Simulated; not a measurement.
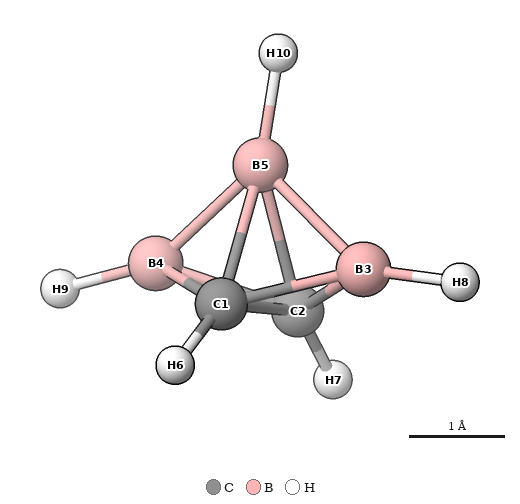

**Figure 1.** The input geometry (ball-and-stick view, seen at a tilt; atoms are numbered from 1 in the order of the input). Bond lengths as drawn: B–B 1.62 to 1.69 Å, B–C 1.54 to 1.70 Å, B–H 1.19 Å, C–C 1.59 Å and C–H 1.09 Å.

# Single-point calculation of C2H5B3 (charge −1)

System: C2H5B3 (closo-2,3-C2B3), charge −1, multiplicity 2.
Method: UKS PBE0-D4/def2-SVP.

The geometry comes from this level: PBE0-D4/def2-SVP.

### Input
```yaml
crystal:
  periodic: [false, false, false]
  atoms:
    - {symbol: C, position_ang: [0.078009, 0.588017, 0.669483]}
    - {symbol: C, position_ang: [0.540821, -0.699572, -0.132531]}
    - {symbol: B, position_ang: [0.757154, 0.713027, -0.707465]}
    - {symbol: B, position_ang: [-0.799399, -0.720855, 0.696329]}
    - {symbol: B, position_ang: [-0.832207, 0.128498, -0.686757]}
    - {symbol: H, position_ang: [0.315766, 1.155186, 1.569323]}
    - {symbol: H, position_ang: [1.272241, -1.506405, -0.088719]}
    - {symbol: H, position_ang: [1.562334, 1.366160, -1.291612]}
    - {symbol: H, position_ang: [-1.290431, -1.416575, 1.529586]}
    - {symbol: H, position_ang: [-1.604288, 0.392509, -1.557628]}
basis:
  gaussian: {orbitals: def2-SVP}
total_charge: -1
magnetization: {spin_polarized: true, initial_magnetization: 1}
hamiltonian: {xc: pbe0, dispersion: d4}
output: {orbitals: {seedname: orbitals}}
```

Run on 4 threads of AMD EPYC, 15 GiB of memory available, shared host.

Run as:
```bash
dft run in.yaml --threads 4 --pin off --events-out ev --progress --plain --max-ram 3916MiB
```

### The program's output
```
Functional definition: PBE0
  name "PBE0"
  cite "Adamo & Barone, J. Chem. Phys. 110, 6158 (1999) doi:10.1063/1.478522"
  cite "Perdew, Burke & Ernzerhof, Phys. Rev. Lett. 77, 3865 (1996) doi:10.1103/PhysRevLett.77.3865"
  parent pbe
  parameter a = 0.25
  parameter kappa = 0.804
  parameter beta = 0.06672455060314922
  exchange = (1 - a)*pbe_x(kappa = kappa, mu = beta*pi^2/3) + a*exact_x
  correlation = pbe_c(beta = beta)
1068 factors; their error is unknown
mean field evaluation 1: about -4169.0003 eV, gradient 2.1e1 eV
mean field evaluation 2: about -4167.4681 eV, gradient 2.8e1 eV
mean field evaluation 4: about -4171.8073 eV, gradient 1.2e0 eV
mean field evaluation 8: about -4171.8186 eV, gradient 4.4e-2 eV
mean field evaluation 16: about -4171.8069 eV, gradient 2.2e-4 eV
mean field -4171.80688345 eV, -153.3110752144 hartree, gradient 2.3e-5 eV, S^2 0.754470; 2 other end points of the search recorded, 0 dependent functions left out
reference -4171.80691346 eV, -153.3110763175 hartree; 17, 16 occupied and 78, 79 virtual orbitals, 1068 factors
Total energy: -4172.00055165 eV, -153.3181923897 hartree
```

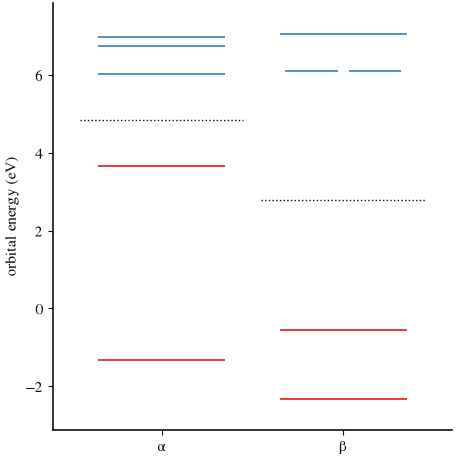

**Figure 2.** Orbital energies near the frontier for α and β spins; the dotted line parts filled from empty levels, and levels within 0.02 eV of each other stand side by side. α: highest filled 3.67 eV, lowest empty 6.03 eV, 2.36 eV apart; β: highest filled −0.56 eV, lowest empty 6.12 eV, 6.68 eV apart.

### Summary

| quantity | value |
| --- | --- |
| outcome | converged |
| total energy | −4172.0006 eV |
| mean-field energy | −4171.8069 eV |
| dispersion energy | −0.1936 eV |
| ⟨S²⟩ | 0.754 |
| SCF solution under orbital rotations | stable |
| HOMO (either spin) | 3.67 eV |
| LUMO (either spin) | 6.03 eV |
| wall time | 0.85 s (CPU time 2.9 s) |
| peak memory | 0.24 GiB |

### Notes

The highest filled orbital lies above zero: either the extra electron isn't bound at this level, or the self-interaction error of the functional lifts the level.
